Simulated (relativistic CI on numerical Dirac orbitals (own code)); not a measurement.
## Relativistic CI calculation for La⁵⁺

System: La⁵⁺.
Method: Dirac-Coulomb-Breit CI, KLI orbitals optimised for each configuration, model QED (radiative potential, 1s self-energy scaled to tabulated hydrogen-like ionisation energies), valence Slater integrals scaled by 0.85, self-excluded LDA correlation energy added to each configuration (relativistic CI on numerical Dirac orbitals, in-house).

### Input file
```
atom La  Z=57  charge=5  electrons=52
nucleus A=139  rms_radius_fm=4.8550
hamiltonian dirac-coulomb  breit=on  qed=on  c_scale=1
orbitals kli  potential=per-configuration
slater_scale 0.85
correlation lda-sx
mixing on
configurations
  [Kr] 4d10 5s2 5p4
  [Kr] 4d10 5s 5p5
  [Kr] 4d10 5s2 5p3 5d
  [Kr] 4d10 4f 5s2 5p3
  [Kr] 4d10 5p6
  [Kr] 4d10 5s 5p4 5d
  [Kr] 4d10 5s2 5p3 5f
  [Kr] 4d10 4f 5s2 5p2 5d
  [Kr] 4d10 5s2 5p3 5g
  [Kr] 4d10 5s2 5p3 6s
  [Kr] 4d10 4f 5s 5p4
  [Kr] 4d10 5s2 5p3 6p
  [Kr] 4d10 4f2 5s 5p3
  [Kr] 4d10 5s 5p4 5f
  [Kr] 4d10 4f 5p5
  [Kr] 4d10 5s 5p4 5g
  [Kr] 4d10 5s2 5p3 6d
  [Kr] 4d10 4f 5s2 5p2 6s
  [Kr] 4d10 5s2 5p3 7s
  [Kr] 4d10 5p5 5d
  [Kr] 4d10 4f 5s2 5p2 5g
  [Kr] 4d10 5s2 5p2 5d 5f
  [Kr] 4d10 5s2 5p3 7p
  [Kr] 4d10 5s 5p3 5d2
  [Kr] 4d10 5s 5p4 6s
  [Kr] 4d10 5s 5p3 5d 6s
  [Kr] 4d10 4f 5p4 5d
  [Kr] 4d10 5s 5p4 6p
  [Kr] 4d10 4f2 5s2 5p2
  [Kr] 4d10 4f2 5s2 5p 5d
  [Kr] 4d10 4f3 5s2 5p
  [Kr] 4d10 4f2 5s 5p2 5d
  [Kr] 4d10 4f2 5s2 5p 5f
  [Kr] 4d10 4f2 5s2 5p 5g
  [Kr] 4d10 5s2 5p2 5d2
  [Kr] 4d10 5s2 5p 5d3
  [Kr] 4d10 4f 5s2 5p 5d2
  [Kr] 4d10 5s 5p2 5d3
  [Kr] 4d10 5s2 5p 5d2 5f
  [Kr] 4d10 5s2 5p 5d2 5g
end
```

Hardware: 1 thread of Intel Xeon (Granite Rapids), 64 GiB of memory available, shared host.

The run was one of a batch that the task file lists, launched with:
```bash
python <driver script> task.json out
```

The program writes its results to a structured record and prints no log; tables and figures of this report are taken from that record.

### The lowest 45 levels

| Configuration | Level | E (cm⁻¹) | LS purity (%) | Landé g | Lifetime (s; – stable or not computed) |
| --- | --- | --- | --- | --- | --- |
| 5s² 5p⁴ | [(5p₃/₂)²] J = 2 | 0 | 80 | 1.415 | – |
| 5s² 5p⁴ | [(5p₃/₂)²] J = 0 | 12,170 | 64 | – | 6.7×10⁰ |
| 5s² 5p⁴ | ³P₁ | 20,120 | 97 | 1.501 | 6.3×10⁻³ |
| 5s² 5p⁴ | [5p₁/₂ (5p₃/₂)³] J = 2 | 28,660 | 79 | 1.085 | 7.2×10⁻³ |
| 5s² 5p⁴ | [(5p₃/₂)⁴] J = 0 | 58,110 | 63 | – | 9.8×10⁻⁴ |
| 5s² 5p³ 4f | [5p₃/₂ 4f₅/₂] J = 3 | 128,500 | 45 | 1.083 | 6.9×10⁻³ |
| 5s² 5p³ 4f | ⁵F₄ | 129,300 | 57 | 1.255 | 1.0×10⁻² |
| 5s² 5p³ 4f | ⁵F₂ | 130,200 | 70 | 1.000 | 1.3×10⁻³ |
| 5s² 5p³ 4f | ⁵F₁ | 130,800 | 77 | 0.128 | 2.8×10⁻³ |
| 5s² 5p³ 4f | ⁵F₅ | 131,600 | 71 | 1.334 | 3.8×10⁰ |
| 5s² 5p³ 4f | [5p₃/₂ 4f₇/₂] J = 3 | 133,400 | 33 | 1.133 | 6.1×10⁻⁴ |
| 5s² 5p³ 4f | J = 4 (even, mixed) | 141,500 | 53 | 1.130 | 2.5×10⁻⁴ |
| 5s² 5p³ 4f | ³F₂ | 141,600 | 73 | 0.780 | 4.3×10⁻⁴ |
| 5s² 5p³ 4f | [5p₁/₂ (5p₃/₂)² 4f₅/₂] J = 3 | 147,000 | 47 | 0.997 | 5.3×10⁻⁴ |
| 5s 5p⁵ | ³P°₂ | 147,800 | 79 | 1.500 | 9.3×10⁻¹⁰ |
| 5s² 5p³ 4f | [5p₁/₂ (5p₃/₂)² 4f₇/₂] J = 4 | 148,100 | 49 | 1.157 | 6.0×10⁻⁴ |
| 5s² 5p³ 4f | [5p₁/₂ (5p₃/₂)² 4f₅/₂] J = 2 | 149,100 | 35 | 0.919 | 2.4×10⁻⁴ |
| 5s² 5p³ 4f | [5p₁/₂ (5p₃/₂)² 4f₅/₂] J = 4 | 152,100 | 50 | 1.064 | 1.1×10⁻² |
| 5s² 5p³ 4f | J = 3 (even, mixed) | 152,300 | 50 | 1.172 | 1.0×10⁻⁴ |
| 5s² 5p³ 4f | [5p₁/₂ (5p₃/₂)² 4f₇/₂] J = 5 | 152,600 | 36 | 1.145 | 1.0×10⁻² |
| 5s² 5p³ 4f | ¹P₁ | 154,000 | 63 | 0.829 | 2.2×10⁻⁴ |
| 5s 5p⁵ | ³P°₁ | 157,900 | 66 | 1.432 | 6.9×10⁻¹⁰ |
| 5s² 5p³ 4f | ³G₅ | 158,400 | 85 | 1.176 | 2.1×10⁻² |
| 5s² 5p³ 4f | [5p₁/₂ (5p₃/₂)² 4f₅/₂] J = 2 | 158,400 | 35 | 1.089 | 1.6×10⁻⁵ |
| 5s² 5p³ 4f | [5p₁/₂ (5p₃/₂)² 4f₅/₂] J = 4 | 159,100 | 52 | 1.095 | 1.5×10⁻⁴ |
| 5s² 5p³ 4f | [5p₁/₂ (5p₃/₂)² 4f₅/₂] J = 5 | 159,600 | 56 | 1.017 | 4.8×10⁻² |
| 5s² 5p³ 4f | ³H₆ | 160,600 | 98 | 1.167 | 4.1×10⁻² |
| 5s² 5p³ 4f | ³F₃ | 161,900 | 91 | 1.073 | 1.2×10⁻⁴ |
| 5s² 5p³ 4f | ³D₁ | 162,000 | 96 | 0.516 | 4.8×10⁻⁵ |
| 5s² 5p³ 4f | [5p₁/₂ (5p₃/₂)² 4f₇/₂] J = 2 | 162,300 | 34 | 1.112 | 3.7×10⁻⁵ |
| 5s² 5p³ 4f | J = 3 (even, mixed) | 164,200 | 55 | 1.029 | 4.9×10⁻⁵ |
| 5s² 5p³ 4f | ³P₁ | 164,500 | 73 | 1.343 | 8.6×10⁻⁶ |
| 5s² 5p³ 4f | [5p₁/₂ (5p₃/₂)² 4f₇/₂] J = 2 | 164,900 | 52 | 1.033 | 3.0×10⁻⁵ |
| 5s² 5p³ 4f | ³P₀ | 165,400 | 96 | – | 2.3×10⁻⁵ |
| 5s² 5p³ 4f | ¹G₄ | 168,400 | 71 | 1.025 | 1.7×10⁻⁴ |
| 5s 5p⁵ | ³P°₀ | 168,800 | 74 | – | 9.4×10⁻¹⁰ |
| 5s² 5p³ 4f | [5p₁/₂ (5p₃/₂)² 4f₇/₂] J = 3 | 170,800 | 57 | 1.101 | 2.7×10⁻⁵ |
| 5s² 5p³ 4f | ³F₂ | 173,600 | 75 | 0.755 | 6.0×10⁻⁵ |
| 5s² 5p³ 4f | [5p₁/₂ (5p₃/₂)² 4f₇/₂] J = 4 | 173,700 | 49 | 1.141 | 4.5×10⁻³ |
| 5s² 5p³ 4f | [5p₁/₂ (5p₃/₂)² 4f₅/₂] J = 3 | 174,300 | 51 | 0.875 | 3.9×10⁻⁵ |
| 5s² 5p³ 4f | [(5p₃/₂)³ 4f₅/₂] J = 1 | 180,700 | 61 | 0.676 | 1.1×10⁻⁵ |
| 5s² 5p³ 5d | [5p₃/₂ 5d₃/₂] J = 2 | 183,500 | 52 | 1.249 | 3.4×10⁻⁹ |
| 5s² 5p³ 5d | ⁵D°₃ | 183,700 | 63 | 1.386 | 3.5×10⁻⁹ |
| 5s² 5p³ 4f | [(5p₃/₂)³ 4f₇/₂] J = 5 | 183,800 | 62 | 1.161 | 2.1×10⁻³ |
| 5s² 5p³ 5d | ⁵D°₀ | 184,300 | 74 | – | 2.6×10⁻⁹ |

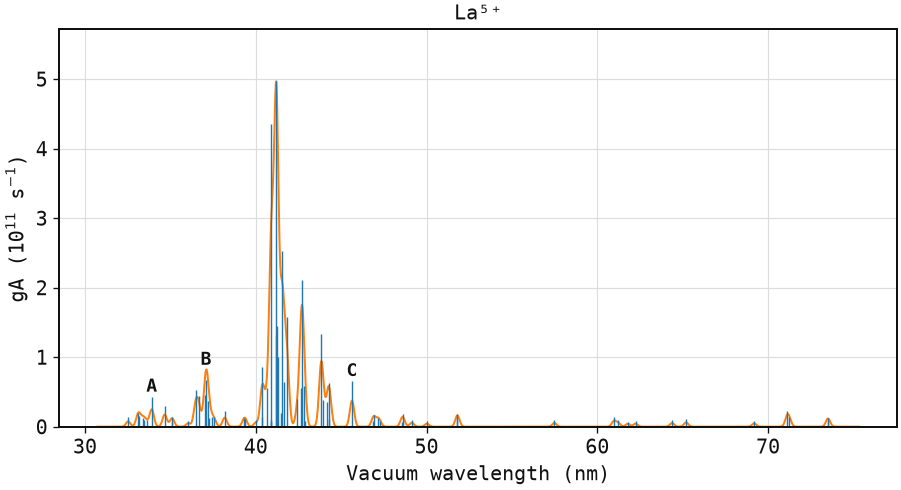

*The stronger electric dipole lines (weighted rates gA) for La⁵⁺ (lanthanum, Z = 57). The envelope is a Gaussian of full width 0.3 nm, scaled to the tallest stick.*

A: 5s² 5p³ 6s ³D°₃ → 5s² 5p⁴ [(5p₃/₂)²] J = 2, 33.91 nm, gA = 4.3×10¹⁰ s⁻¹; B: 5s² 5p³ 6s J = 2 (odd, mixed, level 153) → 5s² 5p⁴ [5p₁/₂ (5p₃/₂)³] J = 2, 37.09 nm, gA = 6.8×10¹⁰ s⁻¹; C: 5s² 5p³ 5d J = 1 (odd, mixed, level 79) → 5s² 5p⁴ [5p₁/₂ (5p₃/₂)³] J = 2, 45.63 nm, gA = 6.6×10¹⁰ s⁻¹. The strongest lettered line, B, lies in the extreme ultraviolet region.

### Key numbers

| quantity | value |
| --- | --- |
| outcome | converged |
| lowest level | 5s² 5p⁴ [(5p₃/₂)²] J = 2 |
| first excited level | 5s² 5p⁴ [(5p₃/₂)²] J = 0, 12,174 cm⁻¹ |
| ionisation energy | 75.670 eV |
| levels computed | 10786 |
| SCF iterations | 364 |
| wall time | 13 s |

### Notes

Caveats: configurations can be misplaced by up to about 7 % of their energy; low levels that differ in the count of f electrons can be misplaced by several ten thousand cm⁻¹; only a limited list of configurations is included, so lower levels can be missing; only lines among the lowest 400 of 10786 levels are drawn, so those from 5s² 5p² 4f 5d, 5s 5p⁴ 5d and 5s² 5p³ 6p are incomplete.
